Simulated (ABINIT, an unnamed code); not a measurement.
# CdCl2 (P-4m2): G0W0 on several meshes in ABINIT

Aim: the GW shift of CdCl2 (P-4m2) against the k mesh.

Calculated with ABINIT 10.8.3; LDA and many-body steps on it, plane waves.

## 1. Set-up

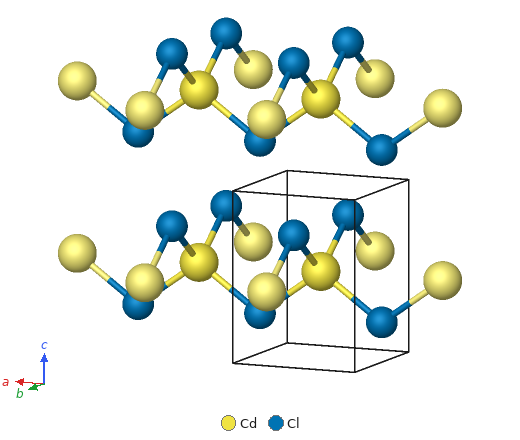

The cell as given, from a free direction (cadmium yellow, chlorine blue). 2×1×2 cells are drawn. Some periodic images of atoms are drawn too.

Structure file:

```cif
data_structure
_symmetry_space_group_name_H-M 'P 1'
_symmetry_Int_Tables_number 1
_cell_length_a 4.0771
_cell_length_b 4.0771
_cell_length_c 5.3466
_cell_angle_alpha 90.000
_cell_angle_beta 90.000
_cell_angle_gamma 90.000
_cell_volume 88.87
loop_
_atom_site_label
_atom_site_type_symbol
_atom_site_fract_x
_atom_site_fract_y
_atom_site_fract_z
_atom_site_occupancy
Cd1 Cd 0.50000 0.50000 0.50000 1
Cl2 Cl 0.00000 0.50000 0.23115 1
Cl3 Cl 0.50000 0.00000 0.76885 1
```

The cell and positions are those that the Materials Project relaxed with its own functionals (PBE, PBE+U or r2SCAN), kept fixed.

## 2. Empty states on the mesh, 2×2×2 mesh, 177 bands

This step: ABINIT 10.8.3; DFT, LDA, plane waves, norm-conserving pseudopotentials.

The sums over transitions need many empty states on a uniform mesh; this step solves for them.

The input, run.abi:

```
acell 3*1.0 Angstrom
rprim 
  4.077075690000 0.000000000000 0.000000000000
  0.000000000000 4.077075690000 0.000000000000
  0.000000000000 0.000000000000 5.346555530000
ntypat 2
znucl 48 17
natom 3
typat 1 2 2
xred 
  0.500000000000 0.500000000000 0.500000000000
  0.000000000000 0.500000000000 0.231148640000
  0.500000000000 0.000000000000 0.768851360000
pp_dirpath "pseudos"
pseudos "Cd.upf, Cl.upf"
ecut 47
ngkpt 2 2 2
nshiftk 1
shiftk 0 0 0
kptopt 1
chksymbreak 0
iscf -2
irdden 1
istwfk *1
nband 177
nbdbuf 16
tolwfr 1e-09
nstep 60
prtvol 0
indata_prefix "in"
outdata_prefix "out"
tmpdata_prefix "tmp"
```

The run is started by

```sh
> OMP_NUM_THREADS=1 mpirun -n 4 abinit run.abi > log
```

Numbers of over 12 decimals in the logs are rounded to 6 here.

What it wrote:

```text
.Version 10.8.3 of ABINIT. v10.8.2 released Aug 2026.

 Symmetries : space group P-4 m 2 (#115); Bravais tP (primitive tetrag.)
[... echo of the input left out ...]
== DATASET  1 ==================================================================
-   mpi_nproc: 4, omp_nthreads: 1 (-1 if OMP is not activated)

--- !DatasetInfo
iteration_state: {dtset: 1, }
dimensions: {natom: 3, nkpt: 6, mband: 177, nsppol: 1, nspinor: 1, nspden: 1, mpw: 9248, }
cutoff_energies: {ecut:  47.0, pawecutdg:  -1.0, }
[...]
2.83637    2.84021    2.84021    2.86190    2.91063    2.93832    2.93832    2.95758
   2.95758    3.00363    3.01250    3.02454    3.03115    3.03128    3.03221    3.08254
   3.11310
 prteigrs : prtvol=0 or 1, do not print more k-points.

== END DATASET(S) ==============================================================
================================================================================

 -outvars: echo values of variables after computation  --------
            nband         177
             nkpt           6
          spgroup         115
 [... the other variables as echoed above ...]

 Calculation completed.
```

Wall time 3.1 min (4 MPI ranks of Intel Xeon Platinum 8488C (Sapphire Rapids), shared host); peak memory 0.53 GiB; 13 min of CPU time.

Numbers from this step:

| Quantity | Value |
| --- | --- |
| gap | 2.710 eV |
| k of the valence top | 0, 0, 0 |
| k of the conduction bottom | 0, 0, 0 |
| least direct gap | 2.710 eV |
| k points computed | 6 |
| lowest point of the top converged band, above the valence top | 74.8027 eV |

On this mesh the gap is 2.710 eV.

The density comes from a self-consistent run that is not shown.

## 3. Screening, 2×2×2 mesh, 75 bands, screening to 114.3 eV

The RPA dielectric matrix is built and inverted for each q.

This step: RPA screening on LDA, plane waves, norm-conserving pseudopotentials.

run.abi: that of step 2 with these lines changed.

```diff
@@ -21,10 +21,11 @@
 chksymbreak 0
-iscf -2
-irdden 1
 istwfk *1
-nband 177
-nbdbuf 16
-tolwfr 1e-09
-nstep 60
-prtvol 0
+occopt 1
+irdwfk 1
+optdriver 3
+nband 75
+ecuteps 4.2
+inclvkb 2
+awtr 1
+symchi 1
 indata_prefix "in"
```

What it wrote:

```text
.Version 10.8.3 of ABINIT. v10.8.2 released Aug 2026.

 Symmetries : space group P-4 m 2 (#115); Bravais tP (primitive tetrag.)
[... echo of the input left out ...]
== DATASET  1 ==================================================================
-   mpi_nproc: 4, omp_nthreads: 1 (-1 if OMP is not activated)

--- !DatasetInfo
iteration_state: {dtset: 1, }
dimensions: {natom: 3, nkpt: 6, mband: 75, nsppol: 1, nspinor: 1, nspden: 1, mpw: 9248, }
cutoff_energies: {ecut:  47.0, pawecutdg:  -1.0, }
electrons: {nelect:   3.40000000E+01, charge:   0.00000000E+00, occopt:   1.00000000E+00, tsmear:   1.00000000E-02, }

 SCREENING: Calculation of the susceptibility and dielectric matrices

 Based on a program developped by R.W. Godby, V. Olevano, G. Onida, and L. Reining.
 Incorporated in ABINIT by V. Olevano, G.-M. Rignanese, and M. Torrent.
.Using double precision arithmetic ; gwpc =  8

[... cell and pseudopotentials left out ...]
--------------------------------------------------------------------------------

 ==== K-mesh for the wavefunctions ====
 Number of points in the irreducible wedge :     6
[... list of points left out ...]
 Together with  8 symmetry operations and time-reversal symmetry
 yields     8 points in the full Brillouin Zone.

 ==== Q-mesh for the screening function ====
 Number of points in the irreducible wedge :     6
[... list of points left out ...]
 Together with  8 symmetry operations and time-reversal symmetry
 yields     8 points in the full Brillouin Zone.

 setmesh: FFT mesh size selected  =    32x   32x   45
          total number of points  =        46080

 vcoul_init : cutoff-mode = AUXILIARY_FUNCTION
 q-points for optical limit:   1
     1)      0.000010    0.000020    0.000030

- screening: taking advantage of time-reversal symmetry
- Maximum band index for partially occupied states nbvw = 17
- Remaining bands to be divided among processors   nbcw = 58
- Number of bands treated by each node ~14

 Number of electrons calculated from density =   34.0000; Expected =   34.0000
 average of density, n =  0.056691
 r_s =    1.6149
 omega_plasma =   22.9674 [eV]

 calculating chi0 at frequencies [eV] :
  1    0.000000E+00    0.000000E+00
  2    0.000000E+00    2.296735E+01

--------------------------------------------------------------------------------
  q-point number  1        q = ( 0.000000, 0.000000, 0.000000) [r.l.u.]
--------------------------------------------------------------------------------
[... chi0 elements left out ...]
 For q-point:  0.000010 0.000020 0.000030
  dielectric constant =   3.9758
  dielectric constant without local fields =   4.6525

  Average fulfillment of the sum rule on Im[epsilon] for q-point    1 :     42.98  [%]
[... wings left out ...]
  q-point number  2        q = ( 0.500000, 0.000000, 0.000000) [r.l.u.]
--------------------------------------------------------------------------------
[... chi0 elements left out ...]
  Average fulfillment of the sum rule on Im[epsilon] for q-point    2 :     49.23  [%]

 [... 4 further q-points ...]
```

Run time: 19 s. Hardware: 4 MPI ranks; peak memory 1.1 GiB; 75 s of CPU time.

Numbers from this step:

```yaml
eps_infinity_with_local_fields_on_this_mesh_along_the_program_s_q_direction: 3.976
the_same_without_local_fields: 4.652
plasma_frequency: 22.97 eV
plane_waves_in_the_screening_matrix: 245
```

Local fields lower ε∞ by 15 %. On a Γ-centred mesh this coarse the value itself is usually too large, while a short band sum pulls it down.

## 4. 2×2×2

The self-energy is evaluated for the states that the input lists, and the levels follow from it, in one-shot runs by the linearised quasiparticle equation.

This step: G0W0 on LDA, plane waves, norm-conserving pseudopotentials.

run.abi: that of step 3 with these lines changed.

```diff
@@ -24,8 +24,15 @@
 irdwfk 1
-optdriver 3
+optdriver 4
 nband 75
+gwcalctyp 0
+ecutsigx 47
+symsigma 1
+nkptgw 1
+kptgw 
+  0.0000000000 0.0000000000 0.0000000000
+bdgw 
+  16 19
 ecuteps 4.2
-inclvkb 2
-awtr 1
-symchi 1
+irdscr 1
+ppmodel 1
 indata_prefix "in"
```

What it wrote:

```text
.Version 10.8.3 of ABINIT. v10.8.2 released Aug 2026.

 Symmetries : space group P-4 m 2 (#115); Bravais tP (primitive tetrag.)
[... echo of the input left out ...]
== DATASET  1 ==================================================================
-   mpi_nproc: 4, omp_nthreads: 1 (-1 if OMP is not activated)

--- !DatasetInfo
iteration_state: {dtset: 1, }
dimensions: {natom: 3, nkpt: 6, mband: 75, nsppol: 1, nspinor: 1, nspden: 1, mpw: 9248, }
cutoff_energies: {ecut:  47.0, pawecutdg:  -1.0, }
electrons: {nelect:   3.40000000E+01, charge:   0.00000000E+00, occopt:   1.00000000E+00, tsmear:   1.00000000E-02, }

 SIGMA: Calculation of the GW corrections

 Based on a program developped by R.W. Godby, V. Olevano, G. Onida, and L. Reining.
 Incorporated in ABINIT by V. Olevano, G.-M. Rignanese, and M. Torrent.
.Using double precision arithmetic ; gwpc =  8

[... cell and pseudopotentials left out ...]
--------------------------------------------------------------------------------

 ==== K-mesh for the wavefunctions ====
 Number of points in the irreducible wedge :     6
[... list of points left out ...]
 Together with  8 symmetry operations and time-reversal symmetry
 yields     8 points in the full Brillouin Zone.

 ==== Q-mesh for screening function ====
 Number of points in the irreducible wedge :     6
[... list of points left out ...]
 Together with  8 symmetry operations and time-reversal symmetry
 yields     8 points in the full Brillouin Zone.

 vcoul_init : cutoff-mode = AUXILIARY_FUNCTION
 q-points for optical limit:   1
     1)      0.000010    0.000020    0.000030
 setmesh: FFT mesh size selected  =    48x   48x   64
          total number of points  =       147456

 Number of electrons calculated from density =   34.0000; Expected =   34.0000
 average of density, n =  0.056691
 r_s =    1.6149
 omega_plasma =   22.9674 [eV]

 === KS Band Gaps ===
  >>>> For spin  1
   Minimum direct gap =   2.7104 [eV], located at k-point      :   0.0000  0.0000  0.0000
   Fundamental gap    =   2.7104 [eV], Top of valence bands at :   0.0000  0.0000  0.0000
                                       Bottom of conduction at :   0.0000  0.0000  0.0000
 SIGMA fundamental parameters:
 PLASMON POLE MODEL  1
 number of plane-waves for SigmaX                 9227
 number of plane-waves for SigmaC and W            245
 number of plane-waves for wavefunctions          9227
 number of bands                                    75
 number of independent spin polarizations            1
 number of spinorial components                      1
 number of k-points in IBZ                           6
 number of q-points in IBZ                           6
 number of symmetry operations                       8
 number of k-points in BZ                            8
 number of q-points in BZ                            8
 number of frequencies for dSigma/dE                 9
 frequency step for dSigma/dE [eV]                0.25
 number of omega for Sigma on real axis              0
 max omega for Sigma on real axis  [eV]           0.00
 zcut for avoiding poles [eV]                     0.10

 EPSILON^-1 parameters (SCR file):
 dimension of the eps^-1 matrix on file            245
 dimension of the eps^-1 matrix used               245
 number of plane-waves for wavefunctions          9227
 number of bands                                    75
 number of q-points in IBZ                           6
 number of frequencies                               2
 number of real frequencies                          1
 number of imag frequencies                          1

 matrix elements of self-energy operator (all in [eV])

 Perturbative Calculation

--- !SelfEnergy_ee
iteration_state: {dtset: 1, }
kpoint     : [   0.000,    0.000,    0.000, ]
spin       : 1
KS_gap     :    2.710
QP_gap     :    5.161
Delta_QP_KS:    2.450
data: !SigmaeeData |
     Band     E0 <VxcDFT>   SigX SigC(E0)      Z dSigC/dE  Sig(E)    E-E0       E
       16   0.014 -15.402 -19.711   3.060   0.790  -0.266 -16.388  -0.987  -0.973
       17   0.014 -15.402 -19.711   3.060   0.790  -0.266 -16.388  -0.987  -0.973
       18   2.724 -11.106  -6.430  -2.913   0.830  -0.204  -9.642   1.464   4.188
       19   5.755  -9.237  -4.508  -3.152   0.840  -0.190  -7.912   1.324   7.079

== END DATASET(S) ==============================================================
================================================================================

 -outvars: echo values of variables after computation  --------
           etotal      0.0000000000E+00
            nband          75
             nkpt           6
          spgroup         115
 [... the other variables as echoed above ...]

 Calculation completed.
```

Elapsed: 4.2 s, on 4 MPI ranks; peak memory 0.73 GiB; 16 s of CPU time.

This step gave:

- G0W0 gap on the points computed: 5.161 eV
- starting gap on the mesh: 2.710 eV
- k of the valence top: 0, 0, 0
- k of the conduction bottom: 0, 0, 0
- Z at the valence top: 0.79
- Z at the conduction bottom: 0.83
- least direct G0W0 gap on the computed points: 5.161 eV

The gap on the mesh goes from 2.71 eV to 5.16 eV, a correction of +2.45 eV.

## 5. Empty states on the mesh, 2×2×1 mesh, 81 bands

This step: DFT, LDA, plane waves, norm-conserving pseudopotentials.

run.abi: that of step 4 with these lines changed.

```diff
@@ -16,3 +16,3 @@
 ecut 47
-ngkpt 2 2 2
+ngkpt 2 2 1
 nshiftk 1
@@ -21,18 +21,10 @@
 chksymbreak 0
+iscf -2
+irdden 1
 istwfk *1
-occopt 1
-irdwfk 1
-optdriver 4
-nband 75
-gwcalctyp 0
-ecutsigx 47
-symsigma 1
-nkptgw 1
-kptgw 
-  0.0000000000 0.0000000000 0.0000000000
-bdgw 
-  16 19
-ecuteps 4.2
-irdscr 1
-ppmodel 1
+nband 81
+nbdbuf 6
+tolwfr 1e-09
+nstep 60
+prtvol 0
 indata_prefix "in"
```

What it wrote:

```text
.Version 10.8.3 of ABINIT. v10.8.2 released Aug 2026.

 Symmetries : space group P-4 m 2 (#115); Bravais tP (primitive tetrag.)
[... echo of the input left out ...]
== DATASET  1 ==================================================================
-   mpi_nproc: 4, omp_nthreads: 1 (-1 if OMP is not activated)
-    --> not optimal distribution: autoparal keyword recommended in input file <--

--- !DatasetInfo
iteration_state: {dtset: 1, }
dimensions: {natom: 3, nkpt: 3, mband: 81, nsppol: 1, nspinor: 1, nspden: 1, mpw: 9248, }
cutoff_energies: {ecut:  47.0, pawecutdg:  -1.0, }
[...]
1.34284    1.41785    1.43209    1.43209    1.43320    1.45858    1.46139    1.47120
   1.56285    1.56285    1.56768    1.57209    1.59056    1.59056    1.60877    1.60984
   1.62285
 prteigrs : prtvol=0 or 1, do not print more k-points.

== END DATASET(S) ==============================================================
================================================================================

 -outvars: echo values of variables after computation  --------
            nband          81
             nkpt           3
          spgroup         115
 [... the other variables as echoed above ...]

 Calculation completed.
```

It took 32 s on 4 MPI ranks; peak memory 0.37 GiB; 2.1 min of CPU time.

Numbers from this step:

```
gap                                                           : 2.710 eV
k of the valence top                                          : 0, 0, 0
k of the conduction bottom                                    : 0, 0, 0
least direct gap                                              : 2.710 eV
k points computed                                             : 3
lowest point of the top converged band, above the valence top : 40.19 eV
```

On this mesh the gap is 2.710 eV.

## 6. Screening, 2×2×1 mesh, 75 bands, screening to 114.3 eV

This step: RPA screening on LDA, plane waves, norm-conserving pseudopotentials.

run.abi: that of step 5 with these lines changed.

```diff
@@ -21,10 +21,11 @@
 chksymbreak 0
-iscf -2
-irdden 1
 istwfk *1
-nband 81
-nbdbuf 6
-tolwfr 1e-09
-nstep 60
-prtvol 0
+occopt 1
+irdwfk 1
+optdriver 3
+nband 75
+ecuteps 4.2
+inclvkb 2
+awtr 1
+symchi 1
 indata_prefix "in"
```

What it wrote:

```text
.Version 10.8.3 of ABINIT. v10.8.2 released Aug 2026.

 Symmetries : space group P-4 m 2 (#115); Bravais tP (primitive tetrag.)
[... echo of the input left out ...]
== DATASET  1 ==================================================================
-   mpi_nproc: 4, omp_nthreads: 1 (-1 if OMP is not activated)

--- !DatasetInfo
iteration_state: {dtset: 1, }
dimensions: {natom: 3, nkpt: 3, mband: 75, nsppol: 1, nspinor: 1, nspden: 1, mpw: 9248, }
cutoff_energies: {ecut:  47.0, pawecutdg:  -1.0, }
electrons: {nelect:   3.40000000E+01, charge:   0.00000000E+00, occopt:   1.00000000E+00, tsmear:   1.00000000E-02, }

 SCREENING: Calculation of the susceptibility and dielectric matrices

 Based on a program developped by R.W. Godby, V. Olevano, G. Onida, and L. Reining.
 Incorporated in ABINIT by V. Olevano, G.-M. Rignanese, and M. Torrent.
.Using double precision arithmetic ; gwpc =  8

[... cell and pseudopotentials left out ...]
--------------------------------------------------------------------------------

 ==== K-mesh for the wavefunctions ====
 Number of points in the irreducible wedge :     3
[... list of points left out ...]
 Together with  8 symmetry operations and time-reversal symmetry
 yields     4 points in the full Brillouin Zone.

 ==== Q-mesh for the screening function ====
 Number of points in the irreducible wedge :     3
[... list of points left out ...]
 Together with  8 symmetry operations and time-reversal symmetry
 yields     4 points in the full Brillouin Zone.

 setmesh: FFT mesh size selected  =    32x   32x   45
          total number of points  =        46080

 vcoul_init : cutoff-mode = AUXILIARY_FUNCTION
 q-points for optical limit:   1
     1)      0.000010    0.000020    0.000030

- screening: taking advantage of time-reversal symmetry
- Maximum band index for partially occupied states nbvw = 17
- Remaining bands to be divided among processors   nbcw = 58
- Number of bands treated by each node ~14

 Number of electrons calculated from density =   34.0000; Expected =   34.0000
 average of density, n =  0.056691
 r_s =    1.6149
 omega_plasma =   22.9674 [eV]

 calculating chi0 at frequencies [eV] :
  1    0.000000E+00    0.000000E+00
  2    0.000000E+00    2.296735E+01

--------------------------------------------------------------------------------
  q-point number  1        q = ( 0.000000, 0.000000, 0.000000) [r.l.u.]
--------------------------------------------------------------------------------
[... chi0 elements left out ...]
 For q-point:  0.000010 0.000020 0.000030
  dielectric constant =   4.7104
  dielectric constant without local fields =   5.5024

  Average fulfillment of the sum rule on Im[epsilon] for q-point    1 :     42.89  [%]
[... wings left out ...]
  q-point number  2        q = ( 0.500000, 0.000000, 0.000000) [r.l.u.]
--------------------------------------------------------------------------------
[... chi0 elements left out ...]
  Average fulfillment of the sum rule on Im[epsilon] for q-point    2 :     49.26  [%]

 [... 1 further q-points ...]
```

Run time: 8.5 s. Hardware: 4 MPI ranks; peak memory 0.74 GiB.

This step gave:

```
ε∞ with local fields, on this mesh, along the program's q direction : 4.710
the same without local fields                                       : 5.502
plasma frequency                                                    : 22.97 eV
plane waves in the screening matrix                                 : 245
```

(Continued in part 2 of 2.)

[Paths, hosts, dates, memory and timing lines, banners, echoed tables and standing remarks are left out of the program output.]

[Logs are printed without paths, hosts, clocks, repeated set-up lines and the standing remarks that a program may print on its own settings, such as how far it seeks lower states.]

[Runs of the session that timed out or met a known fault of the program may be left out.]

[Hosts, paths, dates, database ids (printed as entryN), source tags and the programs' standing remarks are cut or masked in the printed files.]

[G0W0 gaps are taken among the corrected bands and points alone; a level outside them can change the order at an edge.]

[Where the unnamed code stands beside ABINIT at settings called matched, ABINIT's density can come from a denser mesh and the files from another edition; pairs whose starting gaps differed by over 0.03 eV were left out, so agreement reads better than it is.]
